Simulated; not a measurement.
# Formation energy of Zn_i in ZnP₂O₆

A Zn interstitial, placed in a void with 4 neighbours (Zn_i) in ZnP₂O₆ (C2/c), in a supercell of 72 atoms. The energies are PBEsol results of an electronic-structure code. Formation energies are given with chemical potentials of the pure elements. For Zn this is the Zn-rich limit, where the defect costs the least; other conditions shift all charge states alike. Each straight piece belongs to one charge state, whose charge is the slope; dots mark the transition levels.

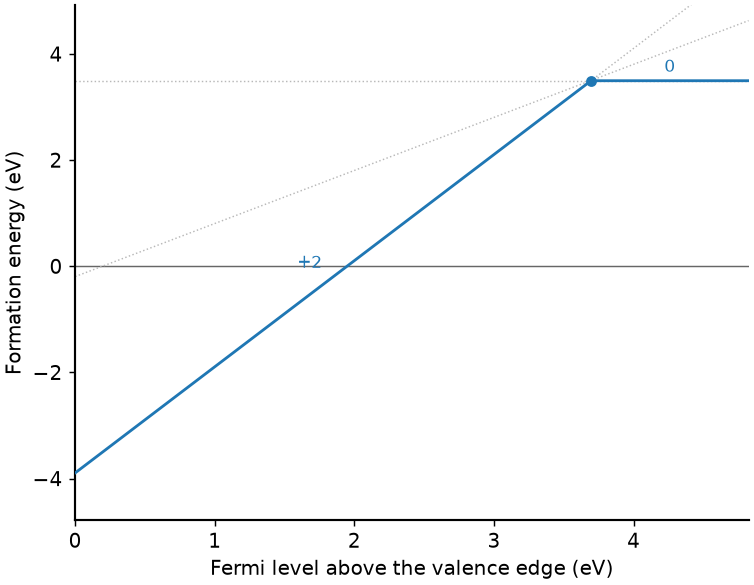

As the Fermi level rises through the gap, the lowest state goes +2 → 0. The transition level is ε(+2/0) = 3.70 eV above the valence edge. +1 is never the lowest state: the defect goes from +2 straight to 0, which is called negative-U behaviour. The formation energy is negative below about 1.9 eV; the crystal would take up the defect until the Fermi level leaves that range.

| charge state | formation energy at the valence edge (eV) | at the conduction edge (eV) |
| --- | --- | --- |
| +2 | −3.89 | 5.75 |
| +1 | −0.19 | 4.63 |
| 0 | 3.50 | 3.50 |

Charge states from +2 to −1 were run. In charge state −1 carriers would sit in a band of the host, so it is left out. Only this site was run; in some charge states another one may be lower. The corrections for finite cell size reach 1.48 eV. PBEsol gives a gap of 4.82 eV, probably less than the measured one, and it can misplace deep levels by an eV or more. Whether ZnP₂O₆ takes this structure at room conditions isn't tested here.

Values given without a source come from calculations.

Wall times in the study that this comes from, which may hold more runs than are used here, all on 4 threads of Intel Xeon Platinum 8259CL at 2.50GHz (Skylake/Cascade Lake), shared host:

| run | level | formula | atoms | charge | k-mesh | cutoff | runs | wall time |
| --- | --- | --- | --- | --- | --- | --- | --- | --- |
| relaxation of atoms | PBEsol, spin-polarised | Zn9P16O48 | 73 | -1 | 1×1×1 | 420 eV | 1 | 8 min |
| relaxation of atoms | PBEsol | Zn9P16O48 | 73 | 0 | 1×1×1 | 420 eV | 1 | 3.8 min |
| relaxation of atoms | PBEsol, spin-polarised | Zn9P16O48 | 73 | +1 | 1×1×1 | 420 eV | 1 | 3.3 min |
| relaxation of atoms | PBEsol | Zn9P16O48 | 73 | +2 | 1×1×1 | 420 eV | 1 | 1.9 min |
| relaxation of atoms | PBEsol | ZnP2O6 | 36 | 0 | 1×1×2 | 420 eV | 1 | 9.3 s |
| SCF and bands | PBEsol | ZnP2O6 | 18 | 0 | 5×5×6 | 420 eV | 2 | 59 to 63 s each |
| SCF and fields at the nuclei, from a saved state | PBEsol, spin-polarised | Zn9P16O48 | 73 | -1 | 2×2×2 | 420 eV | 1 | 3.2 min |
| SCF, from a saved state | PBEsol | Zn9P16O48 | 73 | 0 | 2×2×2 | 420 eV | 4 | 81 to 87 s each |
| SCF and fields at the nuclei, from a saved state | PBEsol, spin-polarised | Zn9P16O48 | 73 | +1 | 2×2×2 | 420 eV | 1 | 3.8 min |
| SCF, from a saved state | PBEsol | Zn9P16O48 | 73 | +2 | 2×2×2 | 420 eV | 1 | 78 s |
| SCF | PBEsol | ZnP2O6 | 36 | 0 | 2×2×4 | 420 eV | 1 | 23 s |
| place-levels (post-processing) | PBEsol | Zn9P16O48 | 73 | 0 | – | – | 1 | 0.79 s |

Each time is that of one step. Some steps read the files of earlier runs, which need not all be listed here.
